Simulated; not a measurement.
# Single-point calculation of Ta₂CS₂

The run: single-point calculation of Ta₂CS₂ (slab, 10 atoms in the cell). Method and program: DFT PBE, scalar-relativistic, plane waves, PAW, no spin polarisation.

The structure derives from a Materials Project entry. It belongs to a series of runs on one base structure; here: clean surface. Figures and captions count atoms from 1; the log counts them from 0 in places.

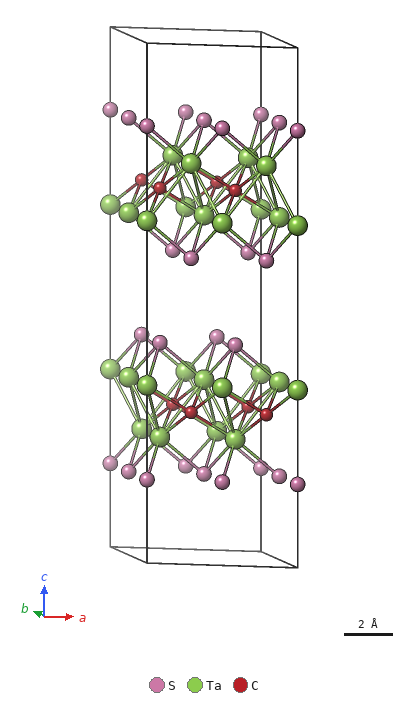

The structure (ball-and-stick view of the 2 × 2 repeat of the cell, with the vacuum cut short, seen slightly off an axis). An atom can appear more than once, as a periodic image.

The input:
```yaml
crystal:
  lattice:
    - [3.28784282, 0.0, 0.0]
    - [-1.64392141, 2.84735541, 0.0]
    - [0.0, 0.0, 31.4366380772]
  atoms:
    - { symbol: S, position: [0.0, 0.0, 0.2703851468] }
    - { symbol: Ta, position: [0.3333333331, 0.6666666662, 0.3213563036] }
    - { symbol: C, position: [0.6666666669, 0.3333333331, 0.3590049875] }
    - { symbol: Ta, position: [0.0, 0.0, 0.3966536714] }
    - { symbol: S, position: [0.3333333331, 0.6666666662, 0.4476248283] }
    - { symbol: S, position: [0.6666666669, 0.3333333331, 0.5653493243] }
    - { symbol: Ta, position: [0.0, 0.0, 0.6169918134] }
    - { symbol: C, position: [0.3333333331, 0.6666666662, 0.6546690161] }
    - { symbol: Ta, position: [0.6666666669, 0.3333333331, 0.6922859475] }
    - { symbol: S, position: [0.0, 0.0, 0.7439372063] }
basis:
  ecutwfc: 420.0
  fft_grid_basis: typed
kpoints:
  mp_grid: { grid: [18, 18, 1] }
hamiltonian:
  xc: pbe
  pseudopotentials: { kind: paw }
scf:
  occupations: { method: gaussian, width: 0.05 }
output:
  forces: true
  eigenvalues: true
  band_densities:
    - { e_range: [-2.0, -1.0] }
    - { e_range: [-1.0, -0.5] }
    - { e_range: [-0.5, -0.25] }
    - { e_range: [-0.25, 0.0] }
    - { e_range: [0.0, 0.25] }
    - { e_range: [0.25, 0.5] }
    - { e_range: [0.5, 1.0] }
    - { e_range: [1.0, 1.5] }
  band_residual_tolerance: 1.0e-05
  write_potential: true
  elf: true
  write_density: true
  volumetric_format: npy
efield:
  axis: 3
  dipole_correction: true
  ramp_width: 0.04
checkpoint:
  read: start.run
  write: ck
  compress: false
  write_wavefunctions: false
  write_every: 100000
```

Run as:
```bash
dft run input.yaml --threads 1 --pin off --max-ram 2211MiB --backend cpu --events-out ev --progress --plain --runs-dir out
```

What the program printed:
```
Engine: dft, aarch64-unknown-linux-gnu
Pseudopotentials: kind: paw
Pseudopotential: S, paw, valence charge 6, recommended cutoff 420 eV (normal), S.paw
Pseudopotential: Ta, paw, valence charge 13, recommended cutoff 420 eV (normal), Ta.paw
Pseudopotential: C, paw, valence charge 4, recommended cutoff 420 eV (normal), C.paw
Functional definition: PBE
  parameter kappa = 0.804
  parameter beta = 0.06672455060314922
  exchange = pbe_x(kappa = kappa, mu = beta*pi^2/3)
  correlation = pbe_c(beta = beta)
Crystal: 10 atoms, lattice volume = 294.299 Å³
Basis set: ecut = 420 eV, 5877 PW (Γ), exchange–correlation on 48×48×432 points (8 copies of the dense FFT grid, shifted against one another)
Bands: 52, of which v1, the nominal top of the filled ones, is band 42 counted from 1 (41 counted from 0)
Symmetry: 6 space group operations
Space group: P3m1 (ITA 156), of the structure as read, at distance tolerance 6.7e-5 Å
k-points: 37 of 324 (time reversal used)
Non-local potential: S, projectors of the file, l = 0: 2, l = 1: 2, l = 2: 2
Non-local potential: Ta, projectors of the file, l = 0: 3, l = 1: 2, l = 2: 2, l = 3: 1
Non-local potential: C, projectors of the file, l = 0: 2, l = 1: 2, l = 2: 1
PAW form: soft (Blöchl's): semilocal exchange-correlation on the pseudo side does not see the compensation charge
PAW one-centre angular grid: S, 110 points (default); XC on 64 Gauss nodes
PAW one-centre angular grid: Ta, 590 points (default); XC on 64 Gauss nodes
PAW one-centre angular grid: C, 110 points (default); XC on 64 Gauss nodes
Initial density: read from a saved state, or passed on in memory by an earlier SCF of this step, an earlier step, the calling program or the single point that the run made first
Stability of the state it starts from, as read at its close in the unpolarized treatment: not read negative (Ritz values of 1 − χ₀K, real part plus size of imaginary part, from 1.1 to 1.3, by its mixing steps under the symmetry group of the SCF that read it)
Initial wavefunctions: pseudopotential atomic-orbital guess
Functional: x = pbe(κ = 0.804, μ = 0.2195149727645171), c = pbe(β = 0.06672455060314922)
iter 1 solved again at ethr=8.75e-6 eV; its pass at ethr=3.10e-3 eV (dr2=7.35e-3 eV) is discarded
SCF iter   1: F=—  HF=-43848.587655 eV  |F-HF|=—  |Δ(HF+E_count)|=         —  Δρ=4.04e-4  dr2=7.41e-3  ethr=8.75e-6  p=-0.002 e·Å  D=-1.18e-3 V/Å  ΔV_dip=0.04 eV  dr2_dipole=4.39e-3  V_vac-E_F(+/−)=5.45/5.42 eV  ⟨swp⟩=3.3  Hψ=14153  notcnv=0
efield: sawtooth ramp at fractional position 0.9800 (handed on by an earlier solve), width 0.0400; the density the first Hamiltonian is built on has a dipole p = -0.002 e·Å; the dipole correction subtracts the counter field D = -1.18e-3 V/Å, which shifts the + side's vacuum level by +0.04 eV against the − side's; the planar-averaged density in the ramp window peaks in size at 5.1e-6 e/Å³
preconditioner: auto → LDOS  [metal: Δε(μ)=0.046 eV  Ē_g=8.043 eV  σ=0.050 eV  W_gap=0.47  n_scr=28 (ndim 8)  ℏωp=15.6 eV  f_vac=0.442  D(μ)=2.28/eV (n_scr^D=10)  β→1.0]
SCF iter   2: F=—  HF=-43848.587427 eV  |F-HF|=—  |Δ(HF+E_count)|=   2.28e-4  Δρ=1.98e-4  dr2=2.55e-4  ethr=8.75e-6  p=-0.001 e·Å  D=-3.99e-4 V/Å  ΔV_dip=0.01 eV  dr2_dipole=1.85e-5  V_vac-E_F(+/−)=5.45/5.44 eV  ⟨swp⟩=1.4  Hψ=1953  notcnv=0
SCF iter   3: F=—  HF=-43848.587397 eV  |F-HF|=—  |Δ(HF+E_count)|=   2.95e-5  Δρ=4.45e-5  dr2=1.17e-5  ethr=3.03e-7  p=-0.001 e·Å  D=-5.23e-4 V/Å  ΔV_dip=0.02 eV  dr2_dipole=1.36e-6  V_vac-E_F(+/−)=5.45/5.43 eV  ⟨swp⟩=2.1  Hψ=2797  notcnv=0
SCF iter   4: F=—  HF=-43848.587274 eV  |F-HF|=—  |Δ(HF+E_count)|=   1.24e-4  Δρ=1.35e-5  dr2=1.53e-6  ethr=1.39e-8  p=-0.001 e·Å  D=-4.55e-4 V/Å  ΔV_dip=0.01 eV  dr2_dipole=2.88e-8  V_vac-E_F(+/−)=5.45/5.43 eV  ⟨swp⟩=2.8  Hψ=3098  notcnv=0
SCF iter   5: F=-43848.587274 eV  HF=-43848.587274 eV  |F-HF|=1.38e-8  |Δ(HF+E_count)|=   2.03e-7  Δρ=2.77e-6  dr2=2.26e-8  ethr=1.19e-10  p=-0.001 e·Å  D=-4.75e-4 V/Å  ΔV_dip=0.01 eV  dr2_dipole=1.53e-9  V_vac-E_F(+/−)=5.45/5.43 eV  ⟨swp⟩=19.5  Hψ=20476  notcnv=0
SCF 1 converged in 5 iterations: F = -43848.587274 eV  dr2 = 2.26e-8
  greatest PAW one-centre occupation: 0.999 electrons in one spin orbital (limit 2), on the Ta atom at site 3 (counted from 0), in its partial waves of l = 0
WARN: The output density's exchange-correlation potential varies sharply where the density is thin. Do not read a vacuum level from v_tot or v_xc, or from such a field of the output density. On a cell that repeats whose density bears no net charge and no dipole along the vacuum's axis use v_es (v_loc + v_h of the components); under efield.dipole_correction with no amplitude use v_es + v_field, which holds any external_charges[].barrier, or the levels of the report's work_function block, which leave it out; under a non-zero efield.amplitude the vacuum is tilted and has no level; on a cell that repeats and bears such a dipole with no correction it is tilted too, and efield.dipole_correction with no amplitude gives each side of its ramp a level where efield: is served; in a cell that repeats whose density bears a net charge (total_charge, or a fill off its count) it is curved and has none; of a slab under crystal.periodic whose density bears no net charge use v_es, which has a level on each side, short of where the two are joined; of another it falls or rises all the way out and has none; of a slab beside external_charges read slab_vacuum_level instead, which it has where they leave it neutral. The grid or the basis barely resolves most such structure, and the values can differ between equally converged runs; as a rule a tighter scf.convergence.dr2_threshold does not remove it. Where the density itself ripples (under the LDA too) a higher basis.ecutwfc lessens it. The files hold the spikes' plane waves up to the density's cutoff. Files: v_tot_of_output_density and the like, and their columns of v_z.tsv (output.write_potential); v_xc_of_output_density and the like, and their columns of v_comp_z.tsv (output.write_potential_components). Measured: with its Gaussian average of σ = 0.25 Å subtracted twice, the exchange-correlation potential is over 0.1 eV at 3 of the grid points where the equally averaged density (valence and model cores) is under 1e-3 e/Å³, and 0.116 eV at the most among them, at an averaged density of 7.1e-9 e/Å³. The input density's (outcome.potential() and, of a run that writes arrays, v_tot and v_xc) is over 0.1 eV, so measured, at 34 points of its own thin density, 0.127 eV at the most. See output.write_potential in the manual, Limitations
SCF converged after 5 iterations
Free energy (F): -43848.587274 eV
Harris-Foulkes:  -43848.587274 eV  (|F-HF|=1.38e-8)
Internal energy: -43848.584234 eV  (E = F + TS)
E sigma→0 (E₀):  -43848.585754 eV
Entropy (-TS):   -0.003039 eV (-0.304 meV/atom)
Fermi energy:    4.492426 eV
Dipole field:    D = -0.000432 V/Å  (p = -0.000703 e·Å, saw-weighted, corrected)
Work function:   Φ+ = 5.4482 eV   Φ− = 5.4346 eV
Levels:          The Fermi level and band energies are counted from a zero that moves with the ramp; work functions are not
--- Per-component energies (eV) ---
  E_band       = -1312.536777
  E_kinetic    = 2070.044902
  E_local      = -79638.260298  (includes V_loc(G=0)·N_el)
  E_nonlocal   = 224.080760
  E_hartree    = 38903.425466
  E_xc         = -1361.961297
  E_vxc        = -1289.781229  (∫ρ·V_xc dr)
  E_paw        = -36185.878452  (= ΣΔE_a)
  E_vpaw       = -485.469647  (= ΣTr[D̂ρ^β])
  E_aug_tail   = 0.000684  (compensation charges beyond the density's cutoff)
  E_efield     = 0.000000  (sawtooth field / dipole correction)
  E_vefield    = 0.007784  (∫n·V_field dr)
  E_ewald      = 32139.964001
  E_smearing   = -0.003039  (= −TS)
  E_closure    = -0.000000  (closes the sum)
  Σ components = -43848.587274   (vs F -43848.587274, Δ=0.00e0)
--- Forces (eV/Å), atoms counted from 1 ---
  atom   1  S     -0.00000000    -0.00000000    -0.32811515
  atom   2  Ta     0.00000000    -0.00000000     0.25955124
  atom   3  C     -0.00000000    -0.00000000    -0.00676947
  atom   4  Ta     0.00000000     0.00000000    -0.24636715
  atom   5  S      0.00000000     0.00000000     0.30876505
  atom   6  S     -0.00000000    -0.00000000    -0.01044431
  atom   7  Ta     0.00000000    -0.00000000     0.00903127
  atom   8  C     -0.00000000     0.00000000    -0.00670354
  atom   9  Ta     0.00000000     0.00000000    -0.00748773
  atom  10  S      0.00000000     0.00000000     0.02855978
  max |Σ_I F_I| component: 2.00e-5 eV/Å
--- Band table (eV; the first three rows and the last of 37) ---
  k-point 0: bands = ["-64.0800", "-64.0730", "-64.0425", "-64.0356", "-30.8343", "-30.8332", "-30.4966", "-30.4966", "-30.4945", "-30.4945", "-30.4236", "-30.4236", "-30.4216", "-30.4216", "-30.3940", "-30.3931", "-10.0284", "-9.9697", "-9.3720", "-9.3101", "-7.3265", "-7.2899", "-2.6512", "-2.5770", "-0.4026", "-0.4026", "-0.3683", "-0.3683", "0.4426", "0.7442", "2.2447", "2.2447", "2.2906", "2.3446", "2.3446", "2.7062", "3.7869", "3.7869", "3.8059", "3.8059", "4.2139", "4.2139", "4.2555", "4.2555", "4.4516", "4.6009", "6.3326", "6.3326", "6.3657", "6.3657", "6.5657", "6.6029"]
  k-point 1: bands = ["-64.0793", "-64.0722", "-64.0423", "-64.0353", "-30.8312", "-30.8300", "-30.5126", "-30.5107", "-30.5007", "-30.4986", "-30.4327", "-30.4308", "-30.4245", "-30.4225", "-30.3901", "-30.3890", "-9.9734", "-9.9149", "-9.3388", "-9.2771", "-7.3273", "-7.2924", "-2.5827", "-2.5094", "-0.5620", "-0.5156", "-0.3731", "-0.3395", "0.6211", "0.8877", "1.8318", "1.9607", "2.2555", "2.3558", "2.5658", "2.8478", "3.3792", "3.4169", "3.4871", "3.5210", "4.1246", "4.1569", "4.4842", "4.5088", "4.7338", "4.8522", "6.3193", "6.3522", "6.4024", "6.4360", "6.7383", "6.7767"]
  k-point 2: bands = ["-64.0771", "-64.0700", "-64.0416", "-64.0346", "-30.8226", "-30.8213", "-30.5535", "-30.5520", "-30.5121", "-30.5100", "-30.4586", "-30.4570", "-30.4275", "-30.4256", "-30.3837", "-30.3824", "-9.8129", "-9.7548", "-9.2423", "-9.1811", "-7.3299", "-7.3003", "-2.3835", "-2.3128", "-0.8467", "-0.7793", "-0.2929", "-0.2614", "0.9075", "1.1334", "1.2981", "1.4214", "2.2628", "2.3630", "2.4915", "2.5763", "2.8196", "3.0053", "3.1061", "3.1512", "3.8646", "3.8983", "4.7895", "4.8022", "5.0726", "5.2132", "6.3183", "6.3518", "6.6441", "6.6768", "7.0399", "7.1263"]
  k-point 36: bands = ["-64.0433", "-64.0411", "-64.0356", "-64.0346", "-30.8039", "-30.8027", "-30.7877", "-30.7871", "-30.7871", "-30.7868", "-30.6153", "-30.6142", "-30.4578", "-30.4564", "-30.4562", "-30.4554", "-7.9236", "-7.9179", "-7.8685", "-7.8602", "-6.8826", "-6.8825", "-1.5133", "-1.5105", "-1.4903", "-1.4894", "-0.6337", "-0.6091", "-0.5675", "-0.5509", "0.6429", "0.6583", "0.7474", "0.7884", "0.8111", "0.8401", "1.0724", "1.0810", "1.0834", "1.0949", "5.3670", "5.3671", "5.3872", "5.3880", "5.4981", "5.5272", "7.5260", "7.5286", "7.5454", "7.5480", "7.8173", "7.8793"]
--- Band densities, each state counted as filled ---
  window                                       electrons  max residual (eV)  cut levels
  e_range: [-2, -1]                             3.413580             3.0e-9           0
  e_range: [-1, -0.5]                           1.358025             3.1e-9           0
  e_range: [-0.5, -0.25]                        0.493827             3.2e-9           0
  e_range: [-0.25, 0]                           0.685185             3.4e-9           0
  e_range: [0, 0.25]                            0.598765             3.3e-6           0
  e_range: [0.25, 0.5]                          0.777778             2.8e-6           0
  e_range: [0.5, 1]                             1.123457             3.4e-6           0
  e_range: [1, 1.5]                             1.283951             3.5e-6           0
```

File band_densities.tsv:
```
# window	n_electrons	max_residual_ev	n_cut_levels
# fermi_ev = 4.492426
# range_zeros_ev = 4.492426
# range_zeros_ev: from where a range's energies are measured, in spin up and in spin down where the run solves two channels
e_range_-2_-1	3.413580	2.977e-9	0
e_range_-1_-0.5	1.358025	3.122e-9	0
e_range_-0.5_-0.25	0.493827	3.178e-9	0
e_range_-0.25_0	0.685185	3.406e-9	0
e_range_0_0.25	0.598765	3.252e-6	0
e_range_0.25_0.5	0.777778	2.830e-6	0
e_range_0.5_1	1.123457	3.410e-6	0
e_range_1_1.5	1.283951	3.453e-6	0
```

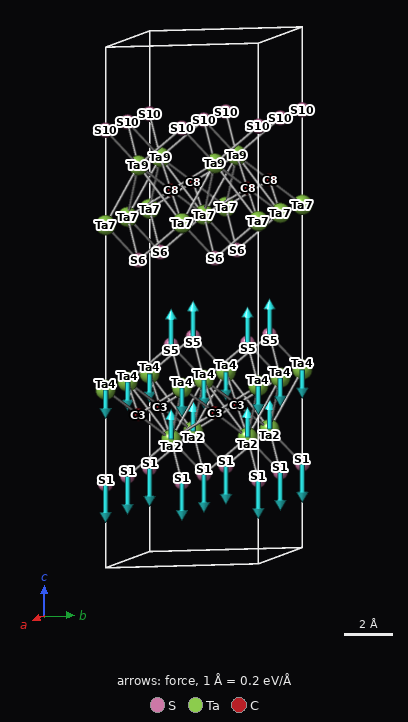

Forces on the atoms as teal arrows (ball-and-stick view of the 2 × 2 repeat of the cell, with the vacuum cut short, seen slightly off an axis; atoms are numbered from 1 in the order of the input); the smallest are left out. The largest act on S1 (0.33 eV/Å); S5 (0.31 eV/Å); Ta2 (0.26 eV/Å); Ta4 (0.25 eV/Å). The geometry is not a stationary point of this energy.

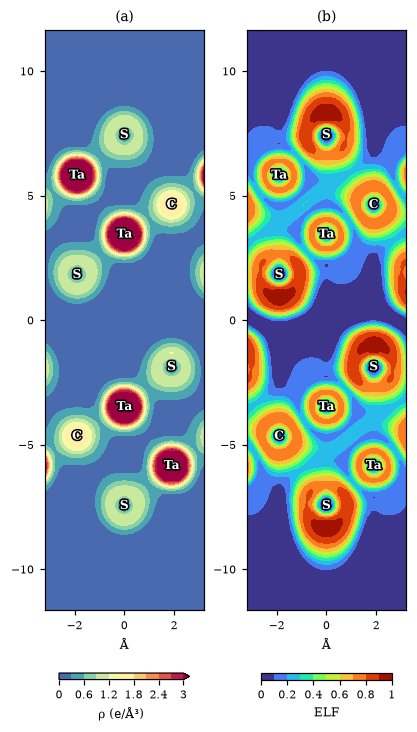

(a) valence pseudo-density; (b) electron localisation function on the (110) plane of the calculation cell, a cut from vacuum to vacuum. Ta–C (2.24 Å): ρ is about 0.56 e/Å³ halfway; the ELF is about 0.25 at the midpoint (a polar contact without a shared pair, in a metal). Ta–S (2.48 Å): the density is about 0.52 e/Å³ at the midpoint; the ELF is about 0.45 at the midpoint (no shared pair; the contact is polar). Ta–Ta (3.03 Å): the density is about 0.27 e/Å³ at the midpoint; the ELF is about 0.30 at the midpoint (no shared electron pair). The density dies away to nearly zero in the vacuum. The strong features right at Ta lie inside the PAW spheres (semicore, d or f shells) and say nothing about bonding. The fields are those of the smooth PAW valence density.

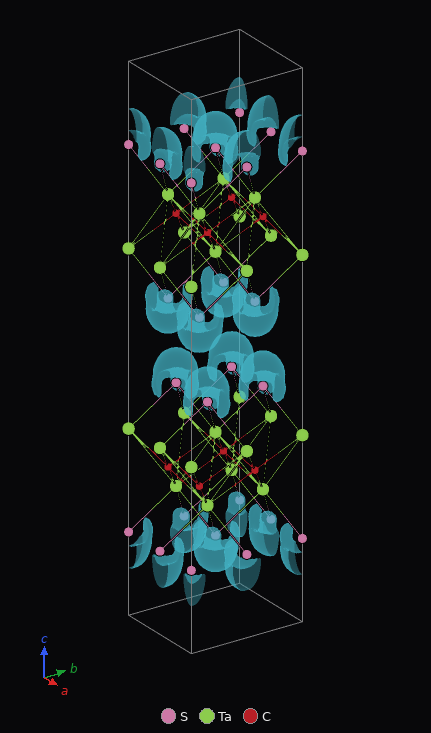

Isosurface of the electron localisation function at 0.85 (cyan), seen slightly off an axis. Only the valence region is drawn (cores and ρ < 0.01 e/Å³ removed). Sticks mark near contacts. Along the contacts the grid gives the following. Ta–C (2.24 Å): the ELF is about 0.25 at the midpoint (no shared pair; the contact is polar). Ta–S (2.48 Å): the ELF is about 0.45 at the midpoint (a polar contact without a shared pair, in a metal).

Key numbers:

- outcome: converged
- electrons treated: 84
- free energy: −43848.5873 eV
- work function, top face: 5.45 eV
- work function, bottom face: 5.43 eV
- Fermi energy: 4.492 eV
- gap on the k-point mesh: none (metallic)
- work function (upper face): 5.45 eV
- largest force (length of the vector): 0.328 eV/Å
- hardware: 1 thread of Arm Neoverse V1, 112 GiB of memory available, shared host
- wall time: 96 s
- peak memory: 0.68 GiB

Warnings of the run: the exchange-correlation potential is rough where the density is thin. Spin–orbit coupling is left out, which matters for Ta.
